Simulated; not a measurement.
**CuPd6: geometry relaxation (part 1 of 2)**

The run: geometry relaxation of CuPd6 (slab, 7 atoms in the cell). Method and program: DFT PBE, scalar-relativistic, plane waves, PAW, no spin polarisation.

The structure derives from an entry of the Crystallography Open Database. The input holds or restrains some coordinates. Forces given for the steps count only the free coordinates.

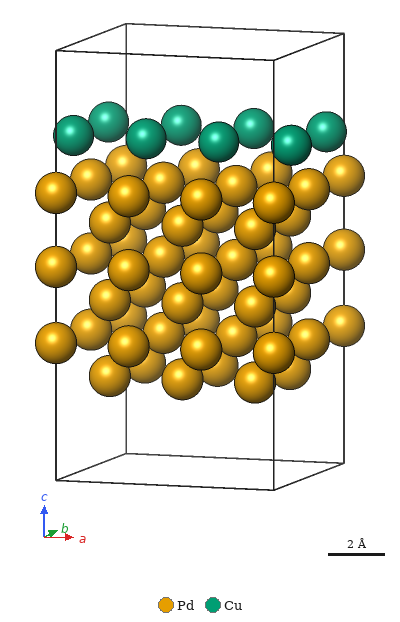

Figure 1. The starting structure (spheres-only view of the 3 × 2 repeat of the cell, with the vacuum cut short, seen slightly off an axis). An atom can appear more than once, as a periodic image.

The input
```yaml
crystal:
  lattice:
    - [2.7876806238, 0.0, 0.0]
    - [0.0, 3.9423757457, 0.0]
    - [0.0, 0.0, 25.9692015594]
  atoms:
    - { symbol: Pd, position: [0.5, 0.5, 0.3273107947] }
    - { symbol: Pd, position: [0.0, 0.0, 0.3809836159] }
    - { symbol: Pd, position: [0.5, 0.5, 0.4346564371] }
    - { symbol: Pd, position: [0.0, 0.0, 0.4885096678] }
    - { symbol: Pd, position: [0.5, 0.5, 0.5440407447] }
    - { symbol: Pd, position: [0.0, 0.0, 0.5928281311] }
    - { symbol: Cu, position: [0.0, 0.5, 0.6644514344] }
basis:
  ecutwfc: 420
kpoints:
  mp_grid: { grid: [10, 7, 1] }
hamiltonian:
  xc: pbe
scf:
  occupations: { method: gaussian, width: 0.1 }
output:
  forces: true
  eigenvalues: true
  write_density: true
  write_potential: true
  elf: true
  volumetric_format: npy
relax:
  adjacent_minimum: "off"
  f_tol: 0.03
  max_steps: 70
  constraints: [{ sites: [0, 1, 2] }]
efield:
  axis: 3
  dipole_correction: true
```

Machine: 2 threads of Intel Xeon (Granite Rapids), 16 GiB of memory available, shared host.

Launch command:
```bash
dft run input.yaml --threads 2 --pin off --max-ram 5120MiB --backend cpu --events-out ev --progress --plain --runs-dir out
```

What the program printed
```
Engine: dft, x86_64-unknown-linux-gnu
Pseudopotentials: kind: paw
Pseudopotential: Pd, paw, valence charge 18, recommended cutoff 420 eV (normal), Pd.paw
Pseudopotential: Cu, paw, valence charge 19, recommended cutoff 420 eV (normal), Cu.paw
Functional definition: PBE
  parameter kappa = 0.804
  parameter beta = 0.06672455060314922
  exchange = pbe_x(kappa = kappa, mu = beta*pi^2/3)
  correlation = pbe_c(beta = beta)
Crystal: 7 atoms, lattice volume = 285.404 Å³
Basis set: ecut = 420 eV, 5599 PW (Γ), exchange–correlation on 40×54×360 points (8 copies of the dense FFT grid, shifted against one another)
Bands: 77, of which v1, the nominal top of the filled ones, is band 64 counted from 1 (63 counted from 0)
Symmetry: 4 space group operations
Space group: Pmm2 (ITA 25), of the structure as read, at distance tolerance 6.6e-5 Å
k-points: 24 of 70
Non-local potential: Pd, projectors of the file, l = 0: 2, l = 1: 2, l = 2: 2, l = 3: 1
Non-local potential: Cu, projectors of the file, l = 0: 3, l = 1: 2, l = 2: 3, l = 3: 1
PAW form: soft (Blöchl's): semilocal exchange-correlation on the pseudo side does not see the compensation charge
PAW one-centre angular grid: Pd, 590 points (default); XC on 64 Gauss nodes
PAW one-centre angular grid: Cu, 590 points (default); XC on 64 Gauss nodes
Initial density: superposition of atomic densities (neutral atoms: chi_scale 0, normalization atom), corrected by the library's trained network
Initial wavefunctions: pseudopotential atomic-orbital guess
Functional: x = pbe(κ = 0.804, μ = 0.2195149727645171), c = pbe(β = 0.06672455060314922)
SCF iter   1: F=—  HF=-48459.505541 eV  |F-HF|=—  |Δ(HF+E_count)|=         —  Δρ=8.53e-3  dr2=1.19e0  ethr=1.77e-3  p=0.027 e·Å  D=1.70e-2 V/Å  ΔV_dip=-0.44 eV  dr2_dipole=1.52e-2  V_vac-E_F(+/−)=4.15/4.59 eV  ⟨swp⟩=6.9  Hψ=7339  notcnv=0  defer=25
efield: sawtooth ramp at fractional position 0.9459 (placed from the atoms, in the widest stretch of the axis that holds none; the zero of the levels goes with the place), width 0.1000; the density the first Hamiltonian is built on has a dipole p = 0.027 e·Å; the dipole correction subtracts the counter field D = 1.70e-2 V/Å, which shifts the + side's vacuum level by -0.44 eV against the − side's; the planar-averaged density in the ramp window peaks in size at 8.3e-6 e/Å³
preconditioner: auto → LDOS  [metal: Δε(μ)=0.010 eV  Ē_g=6.598 eV  σ=0.100 eV  W_gap=0.06  n_scr=62 (ndim 8)  ℏωp=18.5 eV  f_vac=0.566  D(μ)=13.34/eV (n_scr^D=124)  β→1.0]
SCF iter   2: F=—  HF=-48459.484581 eV  |F-HF|=—  |Δ(HF+E_count)|=   2.10e-2  Δρ=4.75e-3  dr2=1.04e-1  ethr=9.40e-4  p=0.024 e·Å  D=1.49e-2 V/Å  ΔV_dip=-0.39 eV  dr2_dipole=3.85e-3  V_vac-E_F(+/−)=4.39/4.77 eV  ⟨swp⟩=2.4  Hψ=2308  notcnv=0  defer=121
SCF iter   3: F=—  HF=-48459.488095 eV  |F-HF|=—  |Δ(HF+E_count)|=   3.51e-3  Δρ=2.26e-3  dr2=7.67e-2  ethr=8.21e-5  p=0.020 e·Å  D=1.28e-2 V/Å  ΔV_dip=-0.33 eV  dr2_dipole=2.55e-4  V_vac-E_F(+/−)=4.34/4.67 eV  ⟨swp⟩=2.0  Hψ=2768  notcnv=0  defer=121
SCF iter   4: F=—  HF=-48459.482913 eV  |F-HF|=—  |Δ(HF+E_count)|=   5.18e-3  Δρ=1.43e-3  dr2=7.09e-3  ethr=6.04e-5  p=0.024 e·Å  D=1.54e-2 V/Å  ΔV_dip=-0.40 eV  dr2_dipole=1.55e-4  V_vac-E_F(+/−)=4.34/4.74 eV  ⟨swp⟩=2.0  Hψ=2341  notcnv=0  defer=121
SCF iter   5: F=—  HF=-48459.482695 eV  |F-HF|=—  |Δ(HF+E_count)|=   2.18e-4  Δρ=4.52e-4  dr2=1.05e-3  ethr=5.59e-6  p=0.023 e·Å  D=1.43e-2 V/Å  ΔV_dip=-0.37 eV  dr2_dipole=1.47e-4  V_vac-E_F(+/−)=4.36/4.73 eV  ⟨swp⟩=2.0  Hψ=2778  notcnv=0  defer=98
SCF iter   6: F=—  HF=-48459.482709 eV  |F-HF|=—  |Δ(HF+E_count)|=   1.41e-5  Δρ=4.00e-4  dr2=4.52e-4  ethr=8.25e-7  p=0.024 e·Å  D=1.51e-2 V/Å  ΔV_dip=-0.39 eV  dr2_dipole=5.40e-6  V_vac-E_F(+/−)=4.34/4.73 eV  ⟨swp⟩=2.0  Hψ=3014  notcnv=0  defer=98
SCF iter   7: F=—  HF=-48459.482709 eV  |F-HF|=—  |Δ(HF+E_count)|=   4.09e-7  Δρ=1.48e-4  dr2=1.02e-4  ethr=3.56e-7  p=0.024 e·Å  D=1.50e-2 V/Å  ΔV_dip=-0.39 eV  dr2_dipole=1.44e-8  V_vac-E_F(+/−)=4.35/4.74 eV  ⟨swp⟩=2.0  Hψ=2170  notcnv=0  defer=98
SCF iter   8: F=—  HF=-48459.482740 eV  |F-HF|=—  |Δ(HF+E_count)|=   3.10e-5  Δρ=6.90e-5  dr2=2.54e-5  ethr=8.05e-8  p=0.024 e·Å  D=1.50e-2 V/Å  ΔV_dip=-0.39 eV  dr2_dipole=5.27e-7  V_vac-E_F(+/−)=4.35/4.74 eV  ⟨swp⟩=1.2  Hψ=1751  notcnv=0  defer=97
SCF iter   9: F=-48459.482740 eV  HF=-48459.482744 eV  |F-HF|=3.72e-6  |Δ(HF+E_count)|=   4.23e-6  Δρ=3.91e-5  dr2=6.95e-6  ethr=1.77e-8  p=0.024 e·Å  D=1.50e-2 V/Å  ΔV_dip=-0.39 eV  dr2_dipole=4.56e-8  V_vac-E_F(+/−)=4.35/4.74 eV  ⟨swp⟩=21.4  Hψ=17111  notcnv=0
SCF 1 converged in 9 iterations: F = -48459.482740 eV  dr2 = 6.95e-6
  greatest PAW one-centre occupation: 1.000 electrons in one spin orbital (limit 2), on the Cu atom at site 6 (counted from 0), in its partial waves of l = 0
relax step   1: F+E_penalty+E_count = -48459.48274030 eV  Δ(F+E_penalty+E_count) = +0.000e0 eV  max|allowed force component| = 1.162e0 eV/Å  Δτ_max = 0.0000 Å  (9 SCF iters, dr2 threshold 2.25e-5 eV, accepted)
Initial density: handed on by an earlier stage of this run
Initial wavefunctions: those handed on with the density
iter 1 solved again at ethr=4.31e-4 eV; its pass at ethr=3.10e-3 eV (dr2=5.48e-1 eV) is discarded
SCF iter   1: F=—  HF=-48459.765253 eV  |F-HF|=—  |Δ(HF+E_count)|=         —  Δρ=1.29e-2  dr2=4.80e-1  ethr=4.31e-4  p=0.024 e·Å  D=1.50e-2 V/Å  ΔV_dip=-0.39 eV  dr2_dipole=3.04e-2  V_vac-E_F(+/−)=4.35/4.74 eV  ⟨swp⟩=1.3  Hψ=6653  notcnv=0  defer=114
efield: sawtooth ramp at fractional position 0.9459 (handed on by an earlier solve), width 0.1000; the density the first Hamiltonian is built on has a dipole p = 0.024 e·Å; the dipole correction subtracts the counter field D = 1.50e-2 V/Å, which shifts the + side's vacuum level by -0.39 eV against the − side's; the planar-averaged density in the ramp window peaks in size at 1.8e-6 e/Å³
preconditioner: auto → LDOS  [metal: Δε(μ)=0.007 eV  Ē_g=6.670 eV  σ=0.100 eV  W_gap=0.04  n_scr=62 (ndim 8)  ℏωp=18.5 eV  f_vac=0.572  D(μ)=13.95/eV (n_scr^D=136)  β→1.0]
SCF iter   2: F=—  HF=-48459.748056 eV  |F-HF|=—  |Δ(HF+E_count)|=   1.72e-2  Δρ=5.51e-3  dr2=2.50e-1  ethr=3.78e-4  p=-0.003 e·Å  D=-1.72e-3 V/Å  ΔV_dip=0.04 eV  dr2_dipole=7.41e-2  V_vac-E_F(+/−)=4.81/4.77 eV  ⟨swp⟩=2.0  Hψ=3260  notcnv=0  defer=114
SCF iter   3: F=—  HF=-48459.734190 eV  |F-HF|=—  |Δ(HF+E_count)|=   1.39e-2  Δρ=7.66e-3  dr2=1.35e-1  ethr=1.97e-4  p=0.029 e·Å  D=1.83e-2 V/Å  ΔV_dip=-0.48 eV  dr2_dipole=4.46e-3  V_vac-E_F(+/−)=4.30/4.78 eV  ⟨swp⟩=2.0  Hψ=3470  notcnv=0  defer=120
SCF iter   4: F=—  HF=-48459.722942 eV  |F-HF|=—  |Δ(HF+E_count)|=   1.12e-2  Δρ=1.85e-3  dr2=2.18e-2  ethr=1.06e-4  p=0.022 e·Å  D=1.40e-2 V/Å  ΔV_dip=-0.36 eV  dr2_dipole=4.94e-4  V_vac-E_F(+/−)=4.41/4.77 eV  ⟨swp⟩=2.0  Hψ=2416  notcnv=0  defer=122
SCF iter   5: F=—  HF=-48459.722019 eV  |F-HF|=—  |Δ(HF+E_count)|=   9.23e-4  Δρ=1.32e-3  dr2=4.50e-3  ethr=1.72e-5  p=0.021 e·Å  D=1.35e-2 V/Å  ΔV_dip=-0.35 eV  dr2_dipole=1.56e-4  V_vac-E_F(+/−)=4.42/4.77 eV  ⟨swp⟩=2.0  Hψ=2474  notcnv=0  defer=127
SCF iter   6: F=—  HF=-48459.723083 eV  |F-HF|=—  |Δ(HF+E_count)|=   1.06e-3  Δρ=4.88e-4  dr2=8.72e-4  ethr=3.54e-6  p=0.021 e·Å  D=1.32e-2 V/Å  ΔV_dip=-0.34 eV  dr2_dipole=5.72e-5  V_vac-E_F(+/−)=4.43/4.77 eV  ⟨swp⟩=2.0  Hψ=2271  notcnv=0  defer=127
SCF iter   7: F=—  HF=-48459.723400 eV  |F-HF|=—  |Δ(HF+E_count)|=   3.17e-4  Δρ=2.35e-4  dr2=2.45e-4  ethr=6.87e-7  p=0.021 e·Å  D=1.31e-2 V/Å  ΔV_dip=-0.34 eV  dr2_dipole=4.07e-5  V_vac-E_F(+/−)=4.43/4.77 eV  ⟨swp⟩=2.0  Hψ=2486  notcnv=0  defer=127
SCF iter   8: F=—  HF=-48459.723402 eV  |F-HF|=—  |Δ(HF+E_count)|=   2.02e-6  Δρ=1.15e-4  dr2=8.81e-5  ethr=1.93e-7  p=0.021 e·Å  D=1.31e-2 V/Å  ΔV_dip=-0.34 eV  dr2_dipole=1.56e-5  V_vac-E_F(+/−)=4.43/4.77 eV  ⟨swp⟩=1.8  Hψ=1892  notcnv=0  defer=127
SCF iter   9: F=-48459.723399 eV  HF=-48459.723407 eV  |F-HF|=8.35e-6  |Δ(HF+E_count)|=   5.77e-6  Δρ=3.92e-5  dr2=1.00e-5  ethr=6.64e-8  p=0.021 e·Å  D=1.31e-2 V/Å  ΔV_dip=-0.34 eV  dr2_dipole=2.72e-8  V_vac-E_F(+/−)=4.43/4.77 eV  ⟨swp⟩=20.8  Hψ=18939  notcnv=0
SCF 2 converged in 9 iterations: F = -48459.723399 eV  dr2 = 1.00e-5
relax step   2: F+E_penalty+E_count = -48459.72339912 eV  Δ(F+E_penalty+E_count) = -2.407e-1 eV  max|allowed force component| = 5.237e-1 eV/Å  Δτ_max = 0.1947 Å  (9 SCF iters, dr2 threshold 8.44e-5 eV, accepted)
iter 1 solved again at ethr=9.84e-4 eV; its pass at ethr=3.10e-3 eV (dr2=1.25e0 eV) is discarded
SCF iter   1: F=—  HF=-48459.821658 eV  |F-HF|=—  |Δ(HF+E_count)|=         —  Δρ=1.53e-2  dr2=1.10e0  ethr=9.84e-4  p=0.021 e·Å  D=1.31e-2 V/Å  ΔV_dip=-0.34 eV  dr2_dipole=2.80e-1  V_vac-E_F(+/−)=4.41/4.75 eV  ⟨swp⟩=1.0  Hψ=6584  notcnv=0  defer=119
efield: sawtooth ramp at fractional position 0.9459 (handed on by an earlier solve), width 0.1000; the density the first Hamiltonian is built on has a dipole p = 0.021 e·Å; the dipole correction subtracts the counter field D = 1.31e-2 V/Å, which shifts the + side's vacuum level by -0.34 eV against the − side's; the planar-averaged density in the ramp window peaks in size at 8.6e-6 e/Å³
preconditioner: auto → LDOS  [metal: Δε(μ)=0.017 eV  Ē_g=6.787 eV  σ=0.100 eV  W_gap=0.09  n_scr=62 (ndim 8)  ℏωp=18.5 eV  f_vac=0.579  D(μ)=14.44/eV (n_scr^D=144)  β→1.0]
SCF iter   2: F=—  HF=-48459.815663 eV  |F-HF|=—  |Δ(HF+E_count)|=   6.00e-3  Δρ=6.63e-3  dr2=5.98e-1  ethr=8.69e-4  p=-0.009 e·Å  D=-5.99e-3 V/Å  ΔV_dip=0.16 eV  dr2_dipole=1.58e-1  V_vac-E_F(+/−)=4.95/4.80 eV  ⟨swp⟩=2.0  Hψ=2483  notcnv=0  defer=119
SCF iter   3: F=—  HF=-48459.771013 eV  |F-HF|=—  |Δ(HF+E_count)|=   4.46e-2  Δρ=6.82e-3  dr2=2.09e-1  ethr=4.71e-4  p=0.017 e·Å  D=1.08e-2 V/Å  ΔV_dip=-0.28 eV  dr2_dipole=4.35e-2  V_vac-E_F(+/−)=4.51/4.79 eV  ⟨swp⟩=2.0  Hψ=2584  notcnv=0  defer=124
SCF iter   4: F=—  HF=-48459.765312 eV  |F-HF|=—  |Δ(HF+E_count)|=   5.70e-3  Δρ=1.61e-3  dr2=1.13e-2  ethr=1.64e-4  p=0.017 e·Å  D=1.10e-2 V/Å  ΔV_dip=-0.29 eV  dr2_dipole=1.19e-4  V_vac-E_F(+/−)=4.50/4.79 eV  ⟨swp⟩=1.9  Hψ=2053  notcnv=0  defer=126
SCF iter   5: F=—  HF=-48459.767625 eV  |F-HF|=—  |Δ(HF+E_count)|=   2.31e-3  Δρ=1.66e-3  dr2=1.12e-2  ethr=8.93e-6  p=0.017 e·Å  D=1.05e-2 V/Å  ΔV_dip=-0.27 eV  dr2_dipole=9.73e-4  V_vac-E_F(+/−)=4.52/4.79 eV  ⟨swp⟩=2.0  Hψ=2541  notcnv=0  defer=131
SCF iter   6: F=—  HF=-48459.768764 eV  |F-HF|=—  |Δ(HF+E_count)|=   1.14e-3  Δρ=1.09e-3  dr2=5.73e-3  ethr=8.81e-6  p=0.017 e·Å  D=1.06e-2 V/Å  ΔV_dip=-0.28 eV  dr2_dipole=1.23e-3  V_vac-E_F(+/−)=4.51/4.79 eV  ⟨swp⟩=1.3  Hψ=1739  notcnv=0  defer=133
SCF iter   7: F=—  HF=-48459.768909 eV  |F-HF|=—  |Δ(HF+E_count)|=   1.45e-4  Δρ=4.41e-4  dr2=1.13e-3  ethr=4.51e-6  p=0.017 e·Å  D=1.06e-2 V/Å  ΔV_dip=-0.28 eV  dr2_dipole=3.18e-4  V_vac-E_F(+/−)=4.51/4.79 eV  ⟨swp⟩=1.3  Hψ=1767  notcnv=0  defer=133
SCF iter   8: F=—  HF=-48459.768882 eV  |F-HF|=—  |Δ(HF+E_count)|=   2.70e-5  Δρ=1.34e-4  dr2=1.31e-4  ethr=8.92e-7  p=0.017 e·Å  D=1.06e-2 V/Å  ΔV_dip=-0.27 eV  dr2_dipole=3.43e-5  V_vac-E_F(+/−)=4.51/4.79 eV  ⟨swp⟩=1.7  Hψ=1927  notcnv=0  defer=133
SCF iter   9: F=-48459.768879 eV  HF=-48459.768882 eV  |F-HF|=3.17e-6  |Δ(HF+E_count)|=   4.96e-7  Δρ=3.39e-5  dr2=5.43e-6  ethr=1.35e-8  p=0.017 e·Å  D=1.06e-2 V/Å  ΔV_dip=-0.28 eV  dr2_dipole=4.03e-10  V_vac-E_F(+/−)=4.51/4.79 eV  ⟨swp⟩=19.7  Hψ=17861  notcnv=0
SCF 3 converged in 9 iterations: F = -48459.768879 eV  dr2 = 5.43e-6
relax step   3: F+E_penalty+E_count = -48459.76887850 eV  Δ(F+E_penalty+E_count) = -4.548e-2 eV  max|allowed force component| = 9.819e-2 eV/Å  Δτ_max = 0.1966 Å  (9 SCF iters, dr2 threshold 1.71e-5 eV, accepted)
SCF iter   1: F=—  HF=-48459.772122 eV  |F-HF|=—  |Δ(HF+E_count)|=         —  Δρ=1.74e-3  dr2=1.18e-2  ethr=2.89e-4  p=0.017 e·Å  D=1.06e-2 V/Å  ΔV_dip=-0.28 eV  dr2_dipole=1.89e-3  V_vac-E_F(+/−)=4.51/4.78 eV  ⟨swp⟩=3.0  Hψ=3505  notcnv=0  defer=130
efield: sawtooth ramp at fractional position 0.9459 (handed on by an earlier solve), width 0.1000; the density the first Hamiltonian is built on has a dipole p = 0.017 e·Å; the dipole correction subtracts the counter field D = 1.06e-2 V/Å, which shifts the + side's vacuum level by -0.28 eV against the − side's; the planar-averaged density in the ramp window peaks in size at 8.8e-6 e/Å³
preconditioner: auto → LDOS  [metal: Δε(μ)=0.011 eV  Ē_g=6.838 eV  σ=0.100 eV  W_gap=0.06  n_scr=62 (ndim 8)  ℏωp=18.5 eV  f_vac=0.579  D(μ)=13.55/eV (n_scr^D=132)  β→1.0]
SCF iter   2: F=—  HF=-48459.771895 eV  |F-HF|=—  |Δ(HF+E_count)|=   2.27e-4  Δρ=1.22e-3  dr2=8.07e-3  ethr=9.31e-6  p=0.017 e·Å  D=1.07e-2 V/Å  ΔV_dip=-0.28 eV  dr2_dipole=7.14e-4  V_vac-E_F(+/−)=4.51/4.79 eV  ⟨swp⟩=2.1  Hψ=3170  notcnv=0  defer=130
SCF iter   3: F=—  HF=-48459.770439 eV  |F-HF|=—  |Δ(HF+E_count)|=   1.46e-3  Δρ=7.06e-4  dr2=1.58e-3  ethr=6.35e-6  p=0.018 e·Å  D=1.17e-2 V/Å  ΔV_dip=-0.30 eV  dr2_dipole=5.48e-6  V_vac-E_F(+/−)=4.48/4.78 eV  ⟨swp⟩=2.0  Hψ=2763  notcnv=0  defer=130
SCF iter   4: F=—  HF=-48459.770177 eV  |F-HF|=—  |Δ(HF+E_count)|=   2.61e-4  Δρ=3.11e-4  dr2=2.13e-4  ethr=1.24e-6  p=0.017 e·Å  D=1.08e-2 V/Å  ΔV_dip=-0.28 eV  dr2_dipole=1.12e-6  V_vac-E_F(+/−)=4.50/4.79 eV  ⟨swp⟩=2.1  Hψ=3211  notcnv=0  defer=130
SCF iter   5: F=—  HF=-48459.770139 eV  |F-HF|=—  |Δ(HF+E_count)|=   3.80e-5  Δρ=7.42e-5  dr2=2.38e-5  ethr=1.68e-7  p=0.017 e·Å  D=1.10e-2 V/Å  ΔV_dip=-0.29 eV  dr2_dipole=3.30e-7  V_vac-E_F(+/−)=4.50/4.79 eV  ⟨swp⟩=2.1  Hψ=2313  notcnv=0  defer=130
SCF iter   6: F=—  HF=-48459.770258 eV  |F-HF|=—  |Δ(HF+E_count)|=   1.19e-4  Δρ=5.30e-5  dr2=1.27e-5  ethr=1.88e-8  p=0.017 e·Å  D=1.10e-2 V/Å  ΔV_dip=-0.29 eV  dr2_dipole=1.93e-8  V_vac-E_F(+/−)=4.50/4.78 eV  ⟨swp⟩=2.0  Hψ=2326  notcnv=0  defer=130
SCF iter   7: F=—  HF=-48459.770257 eV  |F-HF|=—  |Δ(HF+E_count)|=   8.34e-7  Δρ=1.36e-5  dr2=1.06e-6  ethr=1.00e-8  p=0.017 e·Å  D=1.10e-2 V/Å  ΔV_dip=-0.29 eV  dr2_dipole=1.93e-8  V_vac-E_F(+/−)=4.50/4.78 eV  ⟨swp⟩=2.0  Hψ=2020  notcnv=0  defer=130
SCF iter   8: F=—  HF=-48459.770259 eV  |F-HF|=—  |Δ(HF+E_count)|=   1.34e-6  Δρ=7.03e-6  dr2=1.67e-7  ethr=8.34e-10  p=0.017 e·Å  D=1.10e-2 V/Å  ΔV_dip=-0.29 eV  dr2_dipole=1.25e-8  V_vac-E_F(+/−)=4.50/4.78 eV  ⟨swp⟩=2.0  Hψ=2510  notcnv=0  defer=130
iter 9 did not close the SCF: its close was put off until two iterations running show no level that it waits for move by more than its bar (scf_convergence_deferred on its scf_iter line)
SCF iter   9: F=-48459.770259 eV  HF=-48459.770259 eV  |F-HF|=8.56e-9  |Δ(HF+E_count)|=   4.06e-7  Δρ=2.54e-6  dr2=3.40e-8  ethr=7.87e-11  p=0.017 e·Å  D=1.10e-2 V/Å  ΔV_dip=-0.29 eV  dr2_dipole=5.38e-10  V_vac-E_F(+/−)=4.50/4.78 eV  ⟨swp⟩=17.9  Hψ=14019  notcnv=0
iter 10 did not close the SCF: its close was put off until two iterations running show no level that it waits for move by more than its bar (scf_convergence_deferred on its scf_iter line)
SCF iter  10: F=-48459.770259 eV  HF=-48459.770259 eV  |F-HF|=2.53e-8  |Δ(HF+E_count)|=   1.95e-9  Δρ=1.43e-6  dr2=1.15e-8  ethr=2.68e-11  p=0.017 e·Å  D=1.10e-2 V/Å  ΔV_dip=-0.29 eV  dr2_dipole=2.24e-10  V_vac-E_F(+/−)=4.50/4.78 eV  ⟨swp⟩=9.0  Hψ=11851  notcnv=0
SCF iter  11: F=-48459.770259 eV  HF=-48459.770259 eV  |F-HF|=5.99e-9  |Δ(HF+E_count)|=   2.70e-8  Δρ=6.24e-7  dr2=2.77e-9  ethr=9.03e-12  p=0.017 e·Å  D=1.10e-2 V/Å  ΔV_dip=-0.29 eV  dr2_dipole=1.46e-11  V_vac-E_F(+/−)=4.50/4.78 eV  ⟨swp⟩=9.7  Hψ=11552  notcnv=0
SCF 4 converged in 11 iterations: F = -48459.770259 eV  dr2 = 2.77e-9
relax step   4: F+E_penalty+E_count = -48459.77025911 eV  Δ(F+E_penalty+E_count) = -1.381e-3 eV  max|allowed force component| = 2.560e-2 eV/Å  Δτ_max = 0.0265 Å  (11 SCF iters, accepted)
```

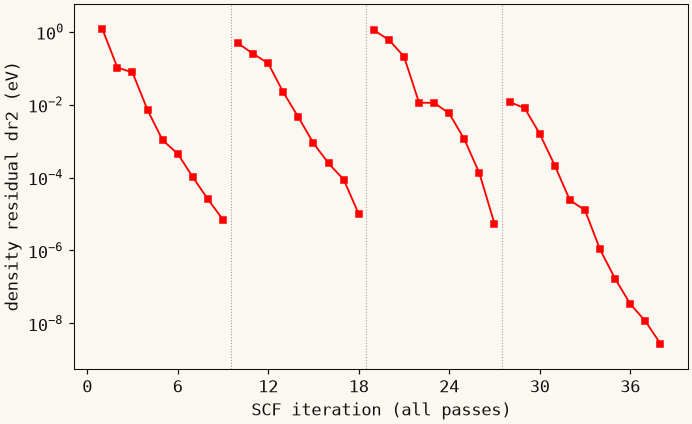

Figure 2. Convergence of the self-consistent field: density residual dr2 against the SCF iteration. The dotted lines part the SCF passes of the relaxation: geometry steps, rejected trials and re-solves on a re-selected basis. The passes take 9, 9, 9 and 11 iterations.

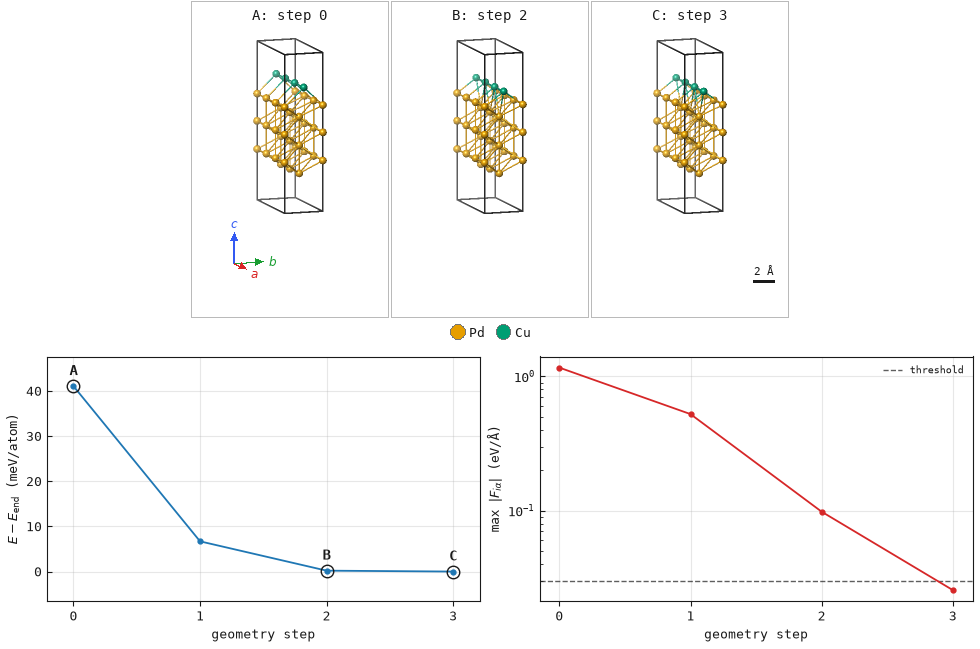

Figure 3. Frames of the restrained relaxation (ball-and-stick view of the 3 × 1 repeat of the cell, with the vacuum cut short, seen slightly off an axis) above the curves, on which the letters mark them (the first geometry is step 0 here and step 1 in the log).
